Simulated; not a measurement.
## SnO2 (P4_2/mnm):V_O (site 2), thermodynamic levels from a 54-atom cell

Aim: at which Fermi levels does V_O (site 2) in SnO2 (P4_2/mnm) change its charge? The model is a cell of 54 host atoms with 1 O taken out.

Main program and level: unnamed code; place-levels on r2SCAN runs: charge-transition levels and formation energies with image-charge correction and potential alignment at the atomic sites; PAW set soft_1.

The experiments to compare with:

“Effect of Cu F Co-doping on the Properties of AgSnO2 Contact” (2019, pmc:6679235) quotes from earlier work for SnO2, rutile (undoped SnO2, literature value): band gap (band gap of intrinsic SnO2, quoted experimental value) 3.6 eV [Literature value cited in passing in the theory part; measurement method, temperature and …].

## Step 1: The structure

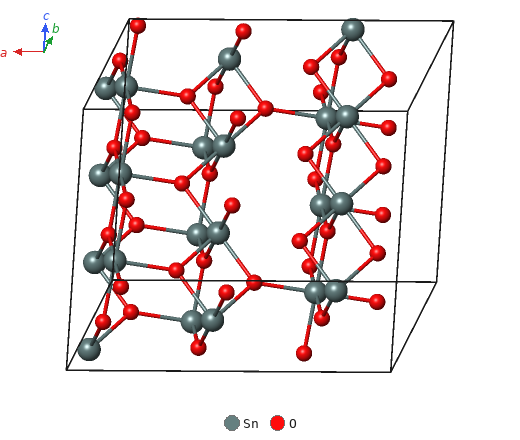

Start, viewed from a free direction; tin teal, oxygen red. Some periodic images of atoms are drawn too.

The cell holds 53 atoms: 18 Sn and 35 O. Its edges and angles: a = 10.639 Å, b = 6.728 Å, c = 9.602 Å, α = 90.0°, β = 90.0°, γ = 108.4°. It derives from SnO2 (space group P4_2/mnm). Nearest the centre at fractional (0.537, 0.769, 0.667): Sn41 at 2.06 Å, Sn21 at 2.07 Å, Sn39 at 2.07 Å, O53 at 2.61 Å, O27 at 2.92 Å, O45 at 2.92 Å, O30 at 2.92 Å, O48 at 2.92 Å.

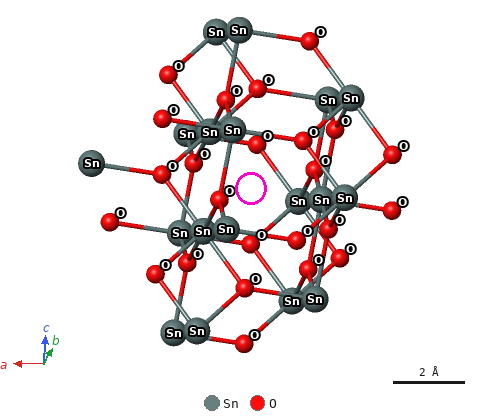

The atoms within 5 Å of the centre. A ring marks the centre wherever it is empty.

Screening for the image-charge correction: ε∞ = (4.60, 4.60, 4.91), ε0 = (13.48, 13.48, 10.42), from a response run on this crystal (DFPT, PBEsol) at that run's own cell.

The cell's shortest repeat is 6.7 Å.

## Step 2: Charge states

Levels follow from differences of total energies between charge states, each relaxed by itself.

Each atom starts 0.05 Å or so off its site in a random direction: a symmetric start keeps its symmetry, and would miss off-centre moves and Jahn–Teller distortions. Forces are taken at one point at (¼, ¼, ¼). The cell holds 1 electron more than the neutral one, with a uniform background that keeps it neutral on the whole. The electron count is odd, so at least one spin is unpaired; this run locks the moment at 1 μB.

The sampling was tested on the host first: at the k-points planned (1x1x1 shifted 0.25 0.25 0.25) its energy lies -0.001 eV an atom from the dense-mesh value, under the bound of 0.02 eV set for this test; that bounds the host's error, not the defect's.

One of the inputs; charge, spin and start change from state to state.

qm1_M1.relax/input.yaml

```yaml
crystal:
  lattice:
    - [9.51550307, 4.75775154, 0.0]
    - [-4.75775154, 4.75775154, 0.0]
    - [0.0, 0.0, 9.60204439]
  atoms:
    - { symbol: Sn, position: [0.0, 0.5, 0.16666667] }
    - { symbol: Sn, position: [0.33333333, 0.16666667, 0.16666667] }
[... 2 atom lines left out ...]
    - { symbol: Sn, position: [0.33333333, 0.66666667, 0.0] }
[... 8 atom lines left out ...]
    - { symbol: O, position: [0.53729518, 0.76864759, 0.0] }
[... 3 atom lines left out ...]
    - { symbol: O, position: [0.79603816, 0.89801908, 0.0] }
[... 2 atom lines left out ...]
    - { symbol: Sn, position: [0.66666667, 0.83333333, 0.5] }
[... 1 atom line left out ...]
    - { symbol: Sn, position: [0.33333333, 0.66666667, 0.33333333] }
[... 2 atom lines left out ...]
    - { symbol: O, position: [0.33333333, 0.47260943, 0.5] }
    - { symbol: O, position: [0.66666667, 0.1392761, 0.5] }
[... 1 atom line left out ...]
    - { symbol: O, position: [0.33333333, 0.8607239, 0.5] }
    - { symbol: O, position: [0.66666667, 0.52739057, 0.5] }
[... 1 atom line left out ...]
    - { symbol: O, position: [0.53729518, 0.76864759, 0.33333333] }
[... 6 atom lines left out ...]
    - { symbol: Sn, position: [0.66666667, 0.83333333, 0.83333333] }
[... 1 atom line left out ...]
    - { symbol: Sn, position: [0.33333333, 0.66666667, 0.66666667] }
    - { symbol: Sn, position: [0.66666667, 0.33333333, 0.66666667] }
[... 1 atom line left out ...]
    - { symbol: O, position: [0.33333333, 0.47260943, 0.83333333] }
    - { symbol: O, position: [0.66666667, 0.1392761, 0.83333333] }
[... 1 atom line left out ...]
    - { symbol: O, position: [0.33333333, 0.8607239, 0.83333333] }
    - { symbol: O, position: [0.66666667, 0.52739057, 0.83333333] }
[... 2 atom lines left out ...]
    - { symbol: O, position: [0.12937149, 0.56468574, 0.66666667] }
    - { symbol: O, position: [0.46270482, 0.23135241, 0.66666667] }
    - { symbol: O, position: [0.79603816, 0.89801908, 0.66666667] }
  host:
    repeats: [1, 1, 3]
    atoms:
      - { symbol: Sn, position: [0.0, 0.5, 0.5] }
      - { symbol: Sn, position: [0.33333333, 0.16666667, 0.5] }
      # ... 16 more atoms of the perfect host
total_charge: -1
basis:
  ecutwfc: 500
  xc_grid: 2
hamiltonian:
  xc: r2scan
  pseudopotentials: { kind: paw, paw: { folder: soft_1 } }
kpoints:
  mp_grid: { grid: [1, 1, 1], shift: [0.25, 0.25, 0.25] }
magnetization:
  spin_polarized: true
  initial_magnetization: 1
  spin_locking: { lock_magnetization: hard }
scf:
  occupations: { method: fixed }
  max_iter: 60
output:
  forces: true
  charged_corrections:
    epsilon: [4.6, 4.6, 4.91]
    static_epsilon: [13.48, 13.48, 10.42]
    defect_position: [0.537295, 0.768648, 0.666667]
relax:
  f_tol: 0.02
  max_steps: 80
  random_displacement: { amplitude: 0.05, seed: 2971 }
checkpoint:
  write: "../qm1_M1.relax.run"
  compress: false
  write_wavefunctions: true
  write_every: 100000
```

The run is started by

```sh
$ dft run input.yaml --threads 4 --pin off --max-ram 15073MiB --backend cpu --events-out ev --progress --plain --runs-dir out
```

The relaxed structure is kept and the sampling changed to a 2×2×2 shifted mesh.

The run of this state that the levels use, under r2SCAN:

qm1_M1.point/input.yaml

```yaml
crystal:
  checkpoint: "../qm1_M1.relax.run"
  host: checkpoint
total_charge: -1
basis:
  ecutwfc: 500
  xc_grid: 2
hamiltonian:
  xc: r2scan
  pseudopotentials: { kind: paw, paw: { folder: soft_1 } }
kpoints:
  mp_grid: { grid: [2, 2, 2], shift: [0.5, 0.5, 0.5] }
magnetization:
  spin_polarized: true
  initial_magnetization: 1
  spin_locking: { lock_magnetization: hard }
scf:
  occupations: { method: fermi_dirac, width: 0.01 }
  max_iter: 60
output:
  forces: true
  eigenvalues: true
  charged_corrections:
    epsilon: [4.6, 4.6, 4.91]
    static_epsilon: [13.48, 13.48, 10.42]
    defect_position: [0.537295, 0.768648, 0.666667]
  eigenstates: { localisation: true }
  populations: true
  efg: {}
checkpoint:
  read: "../qm1_M1.relax.run"
  write: "../qm1_M1.point.run"
  compress: false
  write_wavefunctions: false
  write_every: 100000
```

Relaxations under r2SCAN at one point at (¼, ¼, ¼); times on 4 threads of Arm Neoverse V2, shared host:

```csv
charge,moment (μB),occupations,outcome,steps,largest displacement against the far atoms (Å),time
−1,1,fixed,converged,8,0.11,4.2 min
0,0,fixed,converged,5,0.07,80 s
+1,1,fixed,converged,7,0.12,3.4 min
+2,0,fixed,converged,6,0.25,82 s
```

Single points under r2SCAN at a 2×2×2 shifted mesh; times on 4 threads of Arm Neoverse V2, shared host:

```csv
charge,moment (μB),occupations,outcome,time
−1,1,fermi-dirac,converged,2.9 min
0,0,fermi-dirac,converged,77 s
+1,1,fermi-dirac,converged,2.5 min
+2,0,fermi-dirac,converged,66 s
```

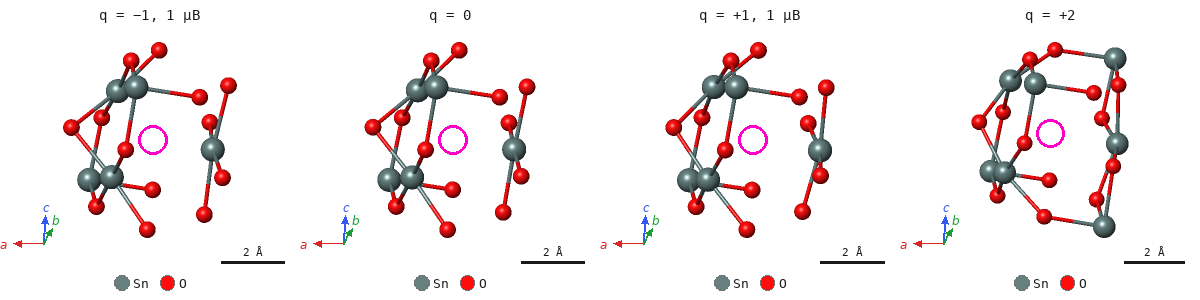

The structures near the centre after relaxation with r2SCAN, by charge. A ring marks the centre wherever it is empty.

Distances (Å) from the ideal centre to the nearest atoms after relaxation with r2SCAN:

```csv
charge,moment (μB),1.,2.,3.,4.,5.,6.
−1,1,Sn 1.94,Sn 1.98,Sn 2.00,O 2.67,O 2.90,O 2.90
0,0,Sn 1.99,Sn 2.00,Sn 2.00,O 2.62,O 2.89,O 2.90
+1,1,Sn 2.14,Sn 2.14,Sn 2.18,O 2.57,O 2.85,O 2.85
+2,0,Sn 2.29,Sn 2.29,Sn 2.32,O 2.46,O 2.81,O 2.82
```

## Step 3: Levels against the band edges, r2SCAN

A charged cell interacts with its images and the background, and its potential has another zero than the host's. place-levels removes the first by a point-charge model, screened by the static dielectric constant since the ions have relaxed around the charge, and the second by comparing potentials at atoms far from the defect.

The host is a run of the defect-free crystal in the same cutoffs, grids and k-points, so that basis and sampling errors cancel in part in the differences. Its band edges come from a run of the primitive cell that searches the zone for them. The host is run in a cell of 18 atoms on a matching mesh. Chemical potentials are energies per atom of O (O2 molecule), run with the same functional and cutoff.

levels.point.yaml

```yaml
host:
  run: host.point.run
  levels_from: { run: edges.point.run }
states: [qm1_M1.point.run, q0.point.run, qp1_M1.point.run, qp2.point.run]
geometry_from:
  qm1_M1.point.run: qm1_M1.relax.run
  q0.point.run: q0.relax.run
  qp1_M1.point.run: qp1_M1.relax.run
  qp2.point.run: qp2.relax.run
  host.point.run: host.relax.run
chemical_potentials:
  O:
    energy: -565.989614
    dataset: <sha256 of the dataset>
epsilon: [4.6, 4.6, 4.91]
static_epsilon: [13.48, 13.48, 10.42]
vertical:
  - { from: qm1_M1.point.run, to: qm1_M1.point_neutral.run }
  - { from: qp1_M1.point.run, to: qp1_M1.point_neutral.run }
  - { from: qp2.point.run, to: qp2.point_neutral.run }
```

The run is started by

```sh
$ dft place-levels levels.point.yaml -- --threads 4 --pin off --max-ram 15073MiB
```

Numbers of over 12 decimals in the logs are rounded to 6 here.

What it wrote:

```text
[... repeated set-up lines and file paths are left out, and long positions are rounded to six places ...]
(+2/+1) 1.438 eV above the valence edge, 0.358 eV under the conduction edge
(+1/0) 1.540 eV above the valence edge, 0.255 eV under the conduction edge
(0/-1) 1.962 eV above the valence edge (+3.270 eV without the band-filling correction), in the conduction band
formation energy of charge +2: +1.617 eV with the Fermi level at the valence edge
formation energy of charge +1: +3.055 eV with the Fermi level at the valence edge
formation energy of charge 0: +4.595 eV with the Fermi level at the valence edge
formation energy of charge -1: +6.556 eV with the Fermi level at the valence edge
vertical -1 to 0: no energy, since no alignment is typed
  the change from vertical[0].from (qm1_M1.point.run) to vertical[0].to (qm1_M1.point_neutral.run): by its potential at epsilon [4.6, 4.6, 4.91] it stands at 0.455 0.752 0.669, with an rms radius of about 4.0 Å (2.9 1.6 2.2 Å across the planes of the cell's [...]
vertical +1 to 0: no energy, since no alignment is typed
  the change from vertical[1].from (qp1_M1.point.run) to vertical[1].to (qp1_M1.point_neutral.run): by its potential at epsilon [4.6, 4.6, 4.91] it stands at 0.566 0.780 0.666, with an rms radius of about 2.9 Å (1.9 1.2 1.8 Å across the planes of the cell's [...]
vertical +2 to 0: no energy, since no alignment is typed
  the change from vertical[2].from (qp2.point.run) to vertical[2].to (qp2.point_neutral.run): by its potential at epsilon [4.6, 4.6, 4.91] it stands at 0.571 0.783 0.666, with an rms radius of about 3.5 Å (2.3 1.5 2.2 Å across the planes of the cell's [...]
  edges by r2scan of host.levels_from (edges.point.run), its mesh sampled to repeats of 28.55 Å (the valence edge +0.186 eV and the conduction edge -1.118 eV from those of the host's own run), gap 1.795 eV; the host is sampled to repeats of 21.28 Å
  the defect's cells are sampled to repeats of 21.28 Å, like sampling
  charge +2: -128623.3761 eV with its correction of +0.483 eV, at epsilon [13.48, 13.48, 10.42], aligned at sites: -0.1125 eV, mean over 39 atomic sites at or beyond 3.36 Å from the defect at [0.5373, 0.7686, 0.6667], with +0.062841 for the charge's moments [...]
  charge +1: -128613.0047 eV with its correction of +0.078 eV, at epsilon [13.48, 13.48, 10.42], aligned at sites: -0.0985 eV, mean over 39 atomic sites at or beyond 3.36 Å from the defect at [0.5373, 0.7686, 0.6667], with +0.030559 for the charge's moments [...]
  charge 0: +0.000 eV for its dipole among its images, +0.000 omitted
  charge -1: -128590.3268 eV with its correction of +0.184 eV, at epsilon [13.48, 13.48, 10.42], aligned at sites: -0.0075 eV, mean over 39 atomic sites at or beyond 3.36 Å from the defect at [0.5373, 0.7686, 0.6667], with +0.000000 for the charge's moments [...]
  of states[3] (qp2.point.run): it parts from the run at its places by a charge that spreads by about 2.2 Å along one vector (1.7 Å or more is wide), by its potential at epsilon [4.6, 4.6, 4.91], taken for that of held ions (one typed too small widens it), [...]
  of states[2] (qp1_M1.point.run): it parts from the run at its places by a charge that spreads by about 1.2 Å along one vector (1.1 Å or more is wide), by its potential at epsilon [4.6, 4.6, 4.91], taken for that of held ions (one typed too small widens it), [...]
  of states[1] (q0.point.run): its displacements don't fall off away from the defect: farther atoms stand 0.018 Å off the host's places. [...]
  of states[0] (qm1_M1.point.run): it parts from the run at its places by a charge that spreads by about 2.9 Å along one vector (1.7 Å or more is wide), by its potential at epsilon [4.6, 4.6, 4.91], taken for that of held ions (one typed too small widens it), [...]
  of vertical[0].from (qm1_M1.point.run): its displacements don't fall off away from the defect: farther atoms stand 0.026 Å off the host's places. [...]
  of vertical[0].to (qm1_M1.point_neutral.run): its displacements don't fall off away from the defect: farther atoms stand 0.026 Å off the host's places. [...]
  of vertical[1].from (qp1_M1.point.run): its displacements don't fall off away from the defect: farther atoms stand 0.022 Å off the host's places. [...]
  of vertical[1].to (qp1_M1.point_neutral.run): its displacements don't fall off away from the defect: farther atoms stand 0.022 Å off the host's places. [...]
  of vertical[2].from (qp2.point.run): its displacements don't fall off away from the defect: farther atoms stand 0.06 Å off the host's places. [...]
  of vertical[2].to (qp2.point_neutral.run): its displacements don't fall off away from the defect: farther atoms stand 0.06 Å off the host's places. [...]
```

It took 0.46 s on 4 threads of Arm Neoverse V2, shared host.

Levels between the charges placed, in eV above the valence top:

```csv
,gap (eV),(+2/+1),(+1/0),(0/−1)
r2SCAN,1.80,1.44,1.54,1.96
```

Corrections by state:

```csv
charge,moment (μB),image terms and alignment (eV),band filling (eV),ε used,"over the lowest of its charge, as the program ranks them, band filling apart (eV)"
+2,0.0,0.483,-,"principal values (10.42, 13.48, 13.48)",0.000
+1,1.0,0.078,-,"principal values (10.42, 13.48, 13.48)",0.000
0,0.0,0.000,-,-,0.000
−1,1.0,0.184,-1.309,"principal values (10.42, 13.48, 13.48)",0.000
```

The charged structures listed were also run neutral, and place-levels reads from each pair, by the potential or the spins, how wide the charge is by which they differ; that can be the carrier of either run.

```csv
charge,rms radius (Å),spread where it is widest against the cell (Å),wide from (Å),reading
+2,3.5,2.22,1.66,wide
+1,2.9,1.24,1.11,wide
−1,4.0,2.86,1.75,wide
```

The neutral runs of these pairs need not share the spin of the lowest neutral state, and very wide values only mean spread over the cell.

From the program's caveats on the states, each cut to its opening words:

- charge +2: it parts from the run at its places by a charge that spreads by about 2.2 Å along one vector (1.7 Å or more is wide), by its potential at epsilon [4.6, 4.6, [...]
- charge +2: the far atoms show a dipole or second moment of the defect's charge, for which the correction takes or leaves out 0.126 eV: further moments aren't read, and [...]
- charge +2: its displacements don't fall off away from the defect: farther atoms stand 0.06 Å off the host's places
- charge +1 (1 μB): it parts from the run at its places by a charge that spreads by about 1.2 Å along one vector (1.1 Å or more is wide), by its potential at epsilon [4.6, 4.6, [...]
- charge +1 (1 μB): its displacements don't fall off away from the defect: farther atoms stand 0.022 Å off the host's places
- charge +1 (1 μB), −1 (1 μB): flagged: stability check not made
- charge 0: its displacements don't fall off away from the defect: farther atoms stand 0.018 Å off the host's places
- charge −1 (1 μB): it parts from the run at its places by a charge that spreads by about 2.9 Å along one vector (1.7 Å or more is wide), by its potential at epsilon [4.6, 4.6, [...]
- charge −1 (1 μB): a band-filling correction moves a carrier to the host's band edge, which changes its energy by -1.309 eV
- charge −1 (1 μB): its alignment with the host at atomic sites is doubtful: the mean over the far sites moves by -0.0618 eV from their farther parts to their nearer, more than [...]
- charge −1 (1 μB): the host's ions (past the first shell or, of a walk that freed a part, those that it held) aren't shown at rest: they stand up to 0.064 Å off their sites, 0.45 [...]
- charge −1 (1 μB): its displacements don't fall off away from the defect: farther atoms stand 0.026 Å off the host's places

The host's formation energy from the elements is -1.867 eV per atom; it sets how far the chemical potentials can move.

[end of part 1 of 2]

[Logs are printed without paths, hosts, clocks, repeated set-up lines and the standing remarks that a program may print on its own settings, such as how far it seeks lower states.]

[Hosts, paths, dates, database ids (printed as entryN), source tags and the programs' standing remarks are cut or masked in the printed files.]

[Where a table of states has a column of steps, it counts the stored structures, which are thinned; the runs took as many ionic steps or more.]

[A defect's name tells the site on which it was built; relaxed atoms can leave that site.]

[For some hosts the program warned that the k-mesh of the response run may be too coarse for force constants and the static dielectric constant; such warnings are not shown here.]
